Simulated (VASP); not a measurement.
# Si and Ge side by side

Si and Ge in one structure type (Fd3̄m), both calculated in VASP with the TB-mBJ functional. They differ in one element alone, Si and Ge, which stand in one column of the periodic table. Each panel has its zero at its own valence-band top.

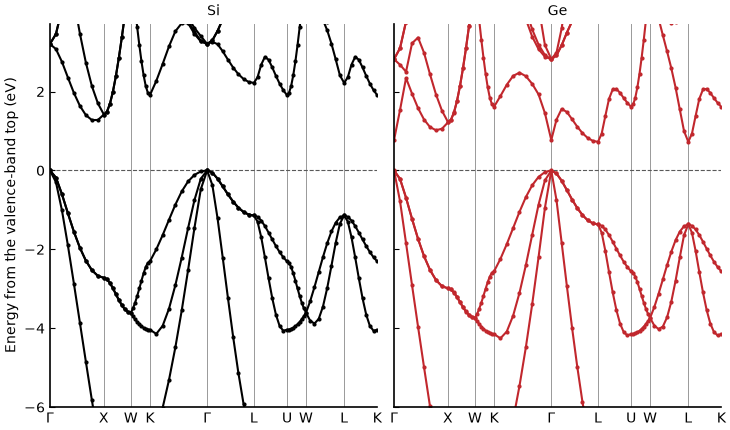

| compound | a (Å) | gap on the path (eV) | kind | valence top | conduction bottom |
| --- | --- | --- | --- | --- | --- |
| Si | 5.43 | 1.28 | indirect | Γ | between X and Γ (about 22 % of the way from X) |
| Ge | 5.66 | 0.72 | indirect | Γ | L |

From Si to Ge the gap falls, from 1.28 to 0.72 eV. Both gaps are indirect on this path. Spin–orbit coupling is left out, which matters most for the heaviest of them.

Run times and hardware (VASP, SCF and bands, TB-mBJ, 2 atoms), on shared hosts:

| formula | k-mesh | cutoff | hardware | wall time |
| --- | --- | --- | --- | --- |
| Si | 8×8×8 | 350 eV | 8 MPI ranks of AMD EPYC 7R43 (Zen 3) | 16 s |
| Ge | 6×6×6 | 360 eV | 8 MPI ranks of Intel Xeon 6975P-C (Granite Rapids) | 14 s |
